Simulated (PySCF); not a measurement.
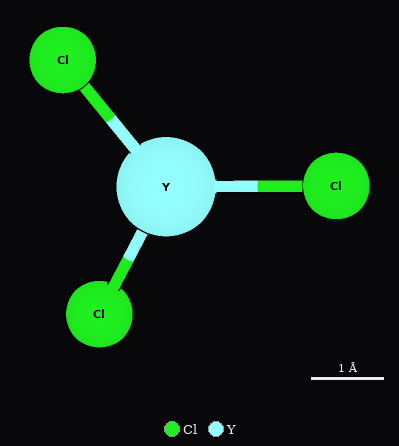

The structure (ball-and-stick view, seen at a tilt). Sticks mark near contacts. Bond lengths as drawn: Cl–Y 2.43 Å.

**YCl$_{3}$: single-point calculation**

The run: single-point calculation of YCl$_{3}$. Method and program: TPSS/def2-SVP, RKS, core potentials def2-svp (PySCF 2.14.0).

The geometry comes from this level: PBE0-D4/def2-TZVP.

Log:
```
PySCF version 2.14.0

[INPUT] num. atoms = 4
[INPUT] num. electrons = 62
[INPUT] charge = 0
[INPUT] spin (= nelec alpha-beta = 2S) = 0
[INPUT] symmetry False subgroup None
[INPUT] Mole.unit = angstrom
[INPUT] Symbol           X                Y                Z      unit          X                Y                Z       unit  Magmom
[INPUT]  1 Cl    -1.812390000000  -0.992790000000   1.286260000000 AA   -3.424920730900  -1.876101199207   2.430679124983 Bohr   0.0
[INPUT]  2 Y     -0.000090000000  -0.000010000000   0.000190000000 AA   -0.000170075351  -0.000018897261   0.000359047964 Bohr   0.0
[INPUT]  3 Cl     2.291710000000  -0.738640000000   0.355530000000 AA    4.330704256927  -1.395827304649   0.671854329067 Bohr   0.0
[INPUT]  4 Cl    -0.479250000000   1.731440000000  -1.641970000000 AA   -0.905651245198   3.271947401117  -3.102873604752 Bohr   0.0

nuclear repulsion = 230.799168569062
number of shells = 35
number of NR pGTOs = 165
number of NR cGTOs = 85
basis = def2-svp
ecp = {'Y': 'def2-svp'}

******** <class 'pyscf.dft.rks.RKS'> ********
method = RKS
initial guess = minao
damping factor = 0
level_shift factor = 0
DIIS = <class 'pyscf.scf.diis.CDIIS'>
diis_start_cycle = 1
diis_space = 8
diis_damp = 0
SCF conv_tol = 1e-10
SCF conv_tol_grad = None
SCF max_cycles = 50
direct_scf = True
direct_scf_tol = 1e-13
XC library pyscf.dft.libxc version 7.0.0
    S. Lehtola, C. Steigemann, M. J.T. Oliveira, and M. A.L. Marques.,  SoftwareX 7, 1–5 (2018)
XC functionals = tpss
    J. Tao, J. P. Perdew, V. N. Staroverov, and G. E. Scuseria.,  Phys. Rev. Lett. 91, 146401 (2003)
    J. Tao, J. P. Perdew, V. N. Staroverov, and G. E. Scuseria.,  Phys. Rev. Lett. 91, 146401 (2003)
radial grids:
    Treutler-Ahlrichs [JCP 102, 346 (1995); DOI:10.1063/1.469408] (M4) radial grids

becke partition: Becke, JCP 88, 2547 (1988); DOI:10.1063/1.454033
pruning grids: <function nwchem_prune>
grids dens level: 5
symmetrized grids: False
atomic radii adjust function: <function treutler_atomic_radii_adjust>
small_rho_cutoff = 0
Set gradient conv threshold to 1e-05
Initial guess from minao.
tot grids = 175968
init E= -1413.58184155159
  HOMO = -0.517210229190361  LUMO = -0.485548974967798  gap/eV = 0.86155
cycle= 1 E= -1416.3709691774  delta_E= -2.79  |g|= 2.95  |ddm|= 5.44
  HOMO = 0.0337161239681102  LUMO = 0.0394565336557359  gap/eV = 0.15620
cycle= 2 E= -1413.65956201252  delta_E= 2.71  |g|= 4.39  |ddm|= 6.44
  HOMO = -0.297577376404751  LUMO = -0.0346335999996299  gap/eV = 7.15506
cycle= 3 E= -1418.59183347123  delta_E= -4.93  |g|= 0.758  |ddm|= 3.87
  HOMO = -0.256297305724075  LUMO = -0.119839923975533  gap/eV = 3.71319
cycle= 4 E= -1418.80388787723  delta_E= -0.212  |g|= 0.257  |ddm|= 1.42
  HOMO = -0.292330433747571  LUMO = -0.132108683805725  gap/eV = 4.35986
cycle= 5 E= -1418.82162543675  delta_E= -0.0177  |g|= 0.042  |ddm|= 0.352
  HOMO = -0.286387874695876  LUMO = -0.126391266773378  gap/eV = 4.35373
cycle= 6 E= -1418.82208118229  delta_E= -0.000456  |g|= 0.00758  |ddm|= 0.0598
  HOMO = -0.286609918928891  LUMO = -0.126160168838048  gap/eV = 4.36606
cycle= 7 E= -1418.82209632148  delta_E= -1.51e-05  |g|= 0.000549  |ddm|= 0.0081
  HOMO = -0.286565413227405  LUMO = -0.126091105470664  gap/eV = 4.36673
cycle= 8 E= -1418.82209640684  delta_E= -8.54e-08  |g|= 0.000125  |ddm|= 0.00067
  HOMO = -0.286566729374192  LUMO = -0.126092534384394  gap/eV = 4.36673
cycle= 9 E= -1418.82209641094  delta_E= -4.1e-09  |g|= 5.8e-05  |ddm|= 0.000245
  HOMO = -0.286567840268155  LUMO = -0.126093942269883  gap/eV = 4.36672
cycle= 10 E= -1418.82209641207  delta_E= -1.13e-09  |g|= 2.57e-06  |ddm|= 7.85e-05
  HOMO = -0.286567865460962  LUMO = -0.126094248279998  gap/eV = 4.36671
cycle= 11 E= -1418.82209641206  delta_E= 2.96e-12  |g|= 2.89e-07  |ddm|= 3.27e-06
  HOMO = -0.286567835760034  LUMO = -0.126094262802901  gap/eV = 4.36671
```

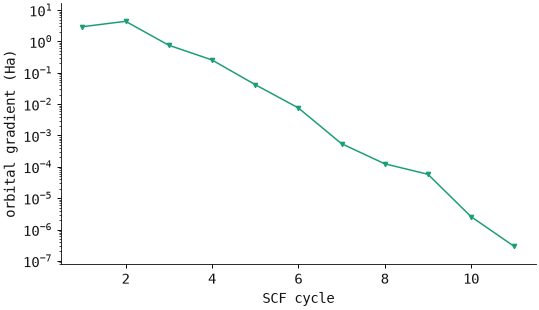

Convergence of the self-consistent field: orbital gradient against the SCF cycle. The residual falls almost steadily, with no more than small rises.

```
Extra cycle  E= -1418.82209641208  delta_E= -1.16e-11  |g|= 3.55e-07  |ddm|= 6.47e-07
converged SCF energy = -1418.82209641208
total energy: -1418.82209641 hartree
```

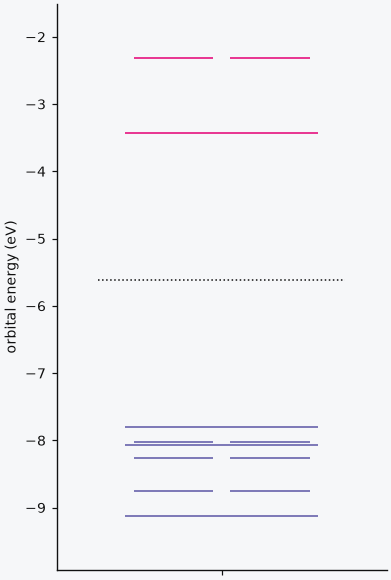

Orbital energies near the frontier; the dotted line parts filled from empty levels, and levels within 0.02 eV of each other stand side by side. Highest filled −7.80 eV, lowest empty −3.43 eV, 4.37 eV apart.

This output came from the following input.

The input (calc.py):
```python
from pyscf import gto, dft

mol = gto.M(
    atom=[
    ('Cl', (-1.812390, -0.992790, 1.286260)),
    ('Y', (-0.000090, -0.000010, 0.000190)),
    ('Cl', (2.291710, -0.738640, 0.355530)),
    ('Cl', (-0.479250, 1.731440, -1.641970)),
],
    charge=0,
    verbose=4,
    spin=0,
    max_memory=1860,
    basis='def2-svp',
    ecp={'Y': 'def2-svp'},
)

myscf = dft.RKS(mol, xc='tpss')
myscf.conv_tol = 1e-10
myscf.grids.level = 5
myscf.kernel()
if not myscf.converged:
    myscf = myscf.newton().run(myscf.mo_coeff, myscf.mo_occ)

energy = myscf.e_tot
print(f'total energy: {energy:.8f} hartree')
```

Launch command:
```bash
OMP_NUM_THREADS=1 python calc.py
```

Results in brief:

| quantity | value |
| --- | --- |
| outcome | converged |
| total energy | −1418.822096 hartree |
| basis functions | 85 |
| HOMO | −7.80 eV |
| LUMO | −3.43 eV |
| dipole moment | 0.00 D |
| hardware | 1 thread of Arm Neoverse V2, 24 GiB of memory available, shared host |
| wall time | 28 s |
| peak memory | 0.47 GiB |
